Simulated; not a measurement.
# Run report: KTaO$_{3}$, band-structure calculation

KTaO$_{3}$ (P4mm, 5 atoms in the cell), computed with DFT PBE, scalar-relativistic, plane waves, PAW, no spin polarisation.

The structure was made by a generator, so it may or may not be a known phase. Figures and captions count atoms from 1; the log counts them from 0 in places.

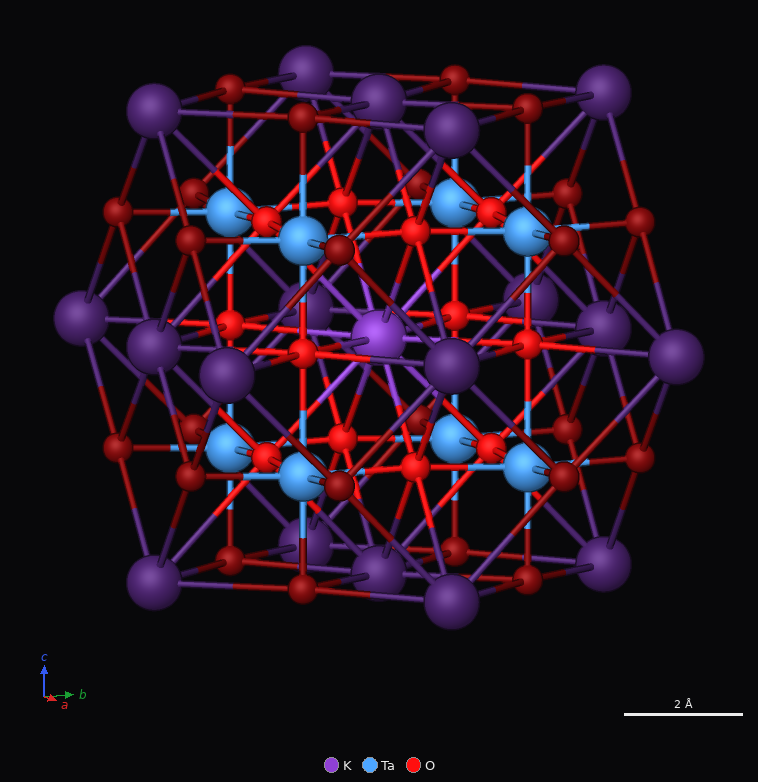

The input geometry (ball-and-stick view of the cell of the calculation, seen slightly off an axis; neighbours outside the cell are drawn fainter).

The input:
```yaml
crystal:
  lattice:
    - [4.0197891022, 0.0, 0.0]
    - [0.0, 4.0197891022, 0.0]
    - [0.0, 0.0, 4.0468157541]
  atoms:
    - { symbol: K, position: [0.5, 0.5, 0.4943535939] }
    - { symbol: Ta, position: [0.0, 0.0, 0.9860489568] }
    - { symbol: O, position: [0.5, 0.0, 0.005884664] }
    - { symbol: O, position: [0.0, 0.5, 0.005884664] }
    - { symbol: O, position: [0.0, 0.0, 0.5078281315] }
basis:
  ecutwfc: 420
kpoints:
  mp_grid: { grid: [8, 8, 8] }
  band_path:
    path:
      - [[0.0, 0.0, 0.0], [0.0, 0.5, 0.0], [0.5, 0.5, 0.0], [0.0, 0.0, 0.0], [0.0, 0.0, 0.5], [0.0, 0.5, 0.5], [0.5, 0.5, 0.5], [0.0, 0.0, 0.5]]
      - [[0.0, 0.5, 0.0], [0.0, 0.5, 0.5]]
      - [[0.5, 0.5, 0.0], [0.5, 0.5, 0.5]]
    npoints: 14
hamiltonian:
  xc: pbe
scf:
  occupations: { method: gaussian, width: 0.02 }
  n_extra_bands: 12
output:
  forces: true
  stress: true
  eigenvalues: true
  populations: true
  dos: { projected: true, de: 0.02, nscf_kmesh: { grid: [12, 12, 12] } }
  bader: true
```

Hardware: 1 thread of Intel Xeon (Granite Rapids), 64 GiB of memory available, shared host.

Launch command:
```bash
dft run input.yaml --threads 1 --pin off --max-ram 2560MiB --backend cpu --events-out ev --progress --plain --runs-dir out
```

The program's output:
```
scf.n_extra_bands = 12 over 20 filled bands (N_el = 40.0): the run solves 32 bands
Engine: dft, x86_64-unknown-linux-gnu
Pseudopotentials: kind: paw
Pseudopotential: K, paw, valence charge 9, recommended cutoff 420 eV (normal), K.paw
Pseudopotential: Ta, paw, valence charge 13, recommended cutoff 420 eV (normal), Ta.paw
Pseudopotential: O, paw, valence charge 6, recommended cutoff 420 eV (normal), O.paw
Functional definition: PBE
  parameter kappa = 0.804
  parameter beta = 0.06672455060314922
  exchange = pbe_x(kappa = kappa, mu = beta*pi^2/3)
  correlation = pbe_c(beta = beta)
Crystal: 5 atoms, lattice volume = 65.391 Å³
Basis set: ecut = 420 eV, 1309 PW (Γ), exchange–correlation on 54×54×60 points (8 copies of the dense FFT grid, shifted against one another)
Bands: 32, of which v1, the nominal top of the filled ones, is band 20 counted from 1 (19 counted from 0)
Symmetry: 8 space group operations
Space group: P4mm (ITA 99), of the structure as read, at distance tolerance 4.0e-5 Å
k-points: 75 of 512 (time reversal used)
Non-local potential: K, projectors of the file, l = 0: 3, l = 1: 2, l = 2: 2
Non-local potential: Ta, projectors of the file, l = 0: 3, l = 1: 2, l = 2: 2, l = 3: 1
Non-local potential: O, projectors of the file, l = 0: 2, l = 1: 2, l = 2: 1
PAW form: soft (Blöchl's): semilocal exchange-correlation on the pseudo side does not see the compensation charge
PAW one-centre angular grid: K, 110 points (default); XC on 64 Gauss nodes
PAW one-centre angular grid: Ta, 590 points (default); XC on 64 Gauss nodes
PAW one-centre angular grid: O, 110 points (default); XC on 64 Gauss nodes
Initial density: superposition of atomic densities (neutral atoms: chi_scale 0, normalization atom), corrected by the library's trained network
Initial wavefunctions: pseudopotential atomic-orbital guess
Functional: x = pbe(κ = 0.804, μ = 0.2195149727645171), c = pbe(β = 0.06672455060314922)
SCF iter   1: F=—  HF=-13178.231140 eV  |F-HF|=—  |Δ(HF+E_count)|=         —  Δρ=1.12e-3  dr2=2.93e-4  ethr=1.77e-3  ⟨swp⟩=6.0  Hψ=12030  notcnv=0  defer=11
preconditioner: auto → Resta (q_TF=auto, 2.514 Å⁻¹)  ε∞=3.5  [insulator: Δε(μ)=2.163 eV  Ē_g=15.875 eV  σ=0.020 eV  W_gap=1.00  n_scr=18 (ndim 8)  ℏωp=25.2 eV  f_vac=0.015  D(μ)=0.00/eV (n_scr^D=0)  ε∞_Penn≈3.5]
SCF iter   2: F=—  HF=-13178.231739 eV  |F-HF|=—  |Δ(HF+E_count)|=   5.99e-4  Δρ=5.04e-4  dr2=5.19e-5  ethr=7.34e-7  ⟨swp⟩=2.0  Hψ=4613  notcnv=0  defer=219
SCF iter   3: F=—  HF=-13178.231218 eV  |F-HF|=—  |Δ(HF+E_count)|=   5.21e-4  Δρ=2.43e-4  dr2=1.51e-5  ethr=1.30e-7  ⟨swp⟩=3.0  Hψ=3602  notcnv=0  defer=219
SCF iter   4: F=—  HF=-13178.231262 eV  |F-HF|=—  |Δ(HF+E_count)|=   4.35e-5  Δρ=7.20e-5  dr2=2.48e-6  ethr=3.78e-8  ⟨swp⟩=2.0  Hψ=2995  notcnv=0  defer=219
SCF iter   5: F=—  HF=-13178.231262 eV  |F-HF|=—  |Δ(HF+E_count)|=   2.50e-7  Δρ=1.96e-5  dr2=2.37e-7  ethr=6.19e-9  ⟨swp⟩=2.0  Hψ=2936  notcnv=0  defer=219
SCF iter   6: F=-13178.231261 eV  HF=-13178.231262 eV  |F-HF|=4.49e-8  |Δ(HF+E_count)|=   3.10e-8  Δρ=1.05e-5  dr2=6.38e-8  ethr=2.50e-10  ⟨swp⟩=7.9  Hψ=10288  notcnv=0
SCF 1 converged in 6 iterations: F = -13178.231261 eV  dr2 = 6.38e-8
  greatest PAW one-centre occupation: 0.999 electrons in one spin orbital (limit 2), on the Ta atom at site 1 (counted from 0), in its partial waves of l = 0
```

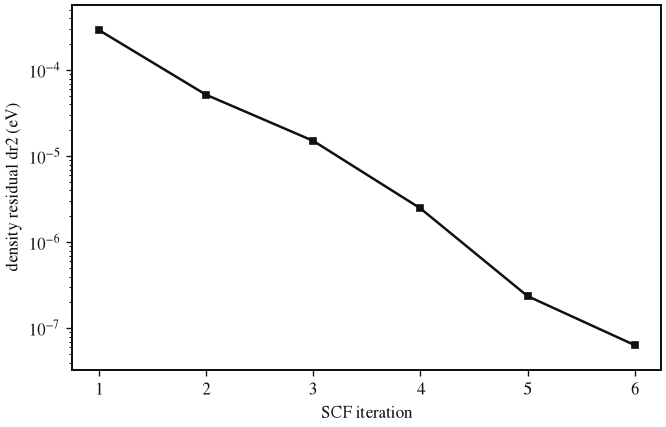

Convergence of the self-consistent field: density residual dr2 against the SCF iteration. The residual falls at every step.

```
NSCF: frozen V_eff on 129 k-points
NSCF: frozen V_eff on 196 k-points
SCF converged after 6 iterations
Free energy (F): -13178.231261 eV
Harris-Foulkes:  -13178.231262 eV  (|F-HF|=4.49e-8)
Internal energy: -13178.231261 eV  (E = F + TS)
E sigma→0 (E₀):  -13178.231261 eV
Fermi energy:    9.479932 eV
--- Per-component energies (eV) ---
  E_band       = -268.269925
  E_kinetic    = 1143.411718
  E_local      = -2263.125226  (includes V_loc(G=0)·N_el)
  E_nonlocal   = 170.140424
  E_hartree    = 790.946081
  E_xc         = -575.347740
  E_vxc        = -651.841329  (∫ρ·V_xc dr)
  E_paw        = -9652.559323  (= ΣΔE_a)
  E_vpaw       = -248.760312  (= ΣTr[D̂ρ^β])
  E_aug_tail   = 0.007418  (compensation charges beyond the density's cutoff)
  E_ewald      = -2791.704615
  E_smearing   = -0.000000  (= −TS)
  E_closure    = -0.000000  (closes the sum)
  Σ components = -13178.231261   (vs F -13178.231261, Δ=0.00e0)
--- Forces (eV/Å), atoms counted from 1 ---
  atom   1  K     -0.00000000     0.00000000    -0.00006840
  atom   2  Ta    -0.00000000     0.00000000    -0.00003689
  atom   3  O     -0.00000000     0.00000000     0.00011832
  atom   4  O      0.00000000     0.00000000     0.00011832
  atom   5  O     -0.00000000     0.00000000    -0.00008786
  max |Σ_I F_I| component: 4.35e-5 eV/Å
--- Stress (GPa, compression-positive) ---
        0.001392       0.000000      -0.000000
        0.000000       0.001392       0.000000
       -0.000000       0.000000      -0.009350
  P = ⅓ Tr σ = -0.0022 GPa (-0.022 kbar)
--- Band table (eV; the first three rows and the last of 75) ---
  k-point 0: bands = ["-59.2416", "-25.7473", "-25.7265", "-25.7265", "-18.9635", "-9.0399", "-8.3603", "-8.3481", "-2.5078", "-2.5033", "-2.5033", "5.9538", "5.9697", "5.9697", "7.2915", "7.2915", "7.3491", "7.6794", "7.6816", "7.6816", "10.5674", "10.7370", "10.7370", "14.7503", "14.9215", "14.9388", "16.4358", "16.4734", "19.4694", "19.4694", "19.4796", "21.8746"]
  k-point 1: bands = ["-59.2416", "-25.7581", "-25.7261", "-25.7261", "-18.9601", "-8.9992", "-8.3574", "-8.2746", "-2.4985", "-2.4985", "-2.4890", "5.5839", "5.9513", "5.9513", "7.0611", "7.0611", "7.2844", "7.2890", "7.6542", "7.6542", "10.5873", "11.1495", "11.1495", "14.9476", "15.0147", "15.5404", "16.6195", "16.6846", "19.3718", "19.5055", "19.5055", "21.8749"]
  k-point 2: bands = ["-59.2415", "-25.7841", "-25.7251", "-25.7251", "-18.9522", "-8.9459", "-8.3503", "-8.0321", "-2.4869", "-2.4869", "-2.4430", "4.5653", "5.9012", "5.9012", "6.6230", "6.6230", "6.7513", "7.1338", "7.6102", "7.6102", "10.6363", "12.0449", "12.0449", "14.9640", "15.5771", "16.6631", "17.0812", "17.4028", "19.1211", "19.5517", "19.5517", "21.8343"]
  k-point 74: bands = ["-59.2407", "-25.8127", "-25.7985", "-25.7985", "-18.9142", "-7.5414", "-7.5084", "-7.5084", "-2.7340", "-2.7340", "-2.7265", "2.9538", "3.1478", "3.2013", "4.5658", "4.5948", "4.5948", "8.3470", "8.3470", "8.3925", "14.6201", "14.6201", "14.6442", "17.1618", "17.2041", "17.2041", "19.0795", "20.3523", "20.3933", "20.5508", "20.5893", "22.7160"]
--- Löwdin populations: 5 sites ---
  site symbol       q [e]
     0      K      8.2062
     1     Ta     11.3320
     2      O      6.7590
     3      O      6.7590
     4      O      6.7518
  spilling = 0.004802 (of n_electrons = 40.000000)
--- Bader charges: 5 sites ---
  site symbol  charge [e]  shift [e]
     0      K      0.8225     0.0000
     1     Ta      2.9040     0.0052
     2      O     -1.2453     0.0017
     3      O     -1.2453     0.0017
     4      O     -1.2359     0.0018
  estimated error of the sums over rays = 3.8e-4 e
```

File bader_charges.tsv:
```
# site	symbol	x_ang	y_ang	z_ang	partial_charge_e	electrons	volume_ang3	relative_density_drop	shared_charge_e	partial_wave_shift_e
# quadrature_error_electrons = 3.8e-4
0	K	2.0099	2.0099	2.0006	0.82247	18.17753	15.89	-	0.82247	0.00000
1	Ta	0.0000	0.0000	3.9904	2.90399	70.09601	9.52	-	2.90399	0.00522
2	O	2.0099	0.0000	0.0238	-1.24528	9.24528	13.32	-	-1.24528	0.00173
3	O	0.0000	2.0099	0.0238	-1.24528	9.24528	13.32	-	-1.24528	0.00173
4	O	0.0000	0.0000	2.0551	-1.23590	9.23590	13.34	-	-1.23590	0.00176
```

File populations.tsv:
```
# site	symbol	l	j	q
# orbitals = lowdin
# n_electrons = 40.000000
# spilling = 0.004802
0	K	0_3S	-	1.980385
0	K	0_4S	-	0.248849
0	K	1_3P	-	5.976920
1	Ta	0_5S	-	1.946566
1	Ta	0_6S	-	0.478856
1	Ta	1_5P	-	5.982187
1	Ta	2_5D	-	2.924353
2	O	0_2S	-	1.741377
2	O	1_2P	-	5.017621
3	O	0_2S	-	1.741377
3	O	1_2P	-	5.017621
4	O	0_2S	-	1.744032
4	O	1_2P	-	5.007789
```

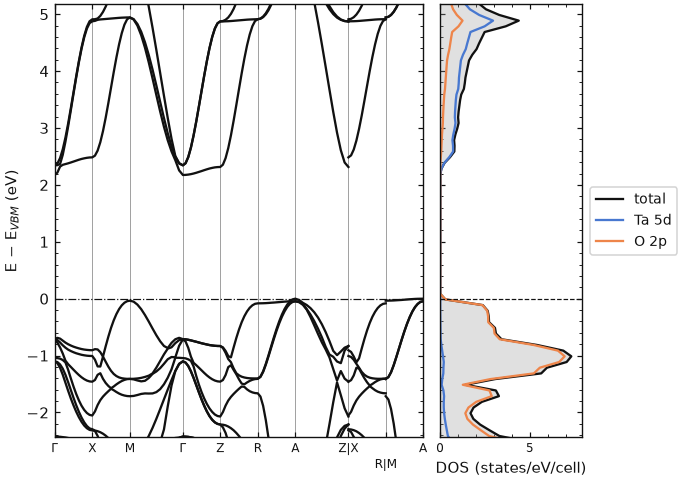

Band structure along Γ–X–M–Γ–Z–R–A–Z|X–R|M–A and density of states (projected on Löwdin-orthogonalised atomic shells), with energies from the valence-band top. There is a gap of 2.17 eV on this path, indirect, from A to Γ.

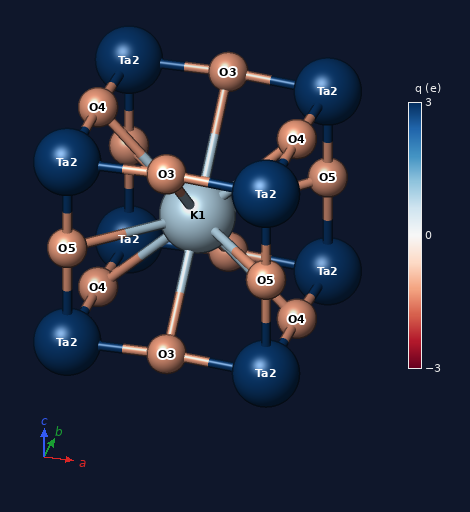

Bader charges, as the colour of each atom (ball-and-stick view of the cell of the calculation, seen at an oblique angle; atoms are numbered from 1 in the order of the input). By element: K +0.82, Ta +2.90 and O −1.25 to −1.24 e.

Results in brief:

- outcome: converged
- space group (tolerance 0.01 Å): P4mm (99)
- electrons treated: 40
- free energy: −13178.2313 eV
- Fermi energy: 9.480 eV
- gap on the k-point mesh: 2.17 eV
- gap on the band path: 2.17 eV
- pressure: 0.00 GPa
- largest force (length of the vector): under 0.001 eV/Å
- wall time: 76 s
- peak memory: 0.56 GiB

Notes:

Spin–orbit coupling is left out, which matters for Ta.
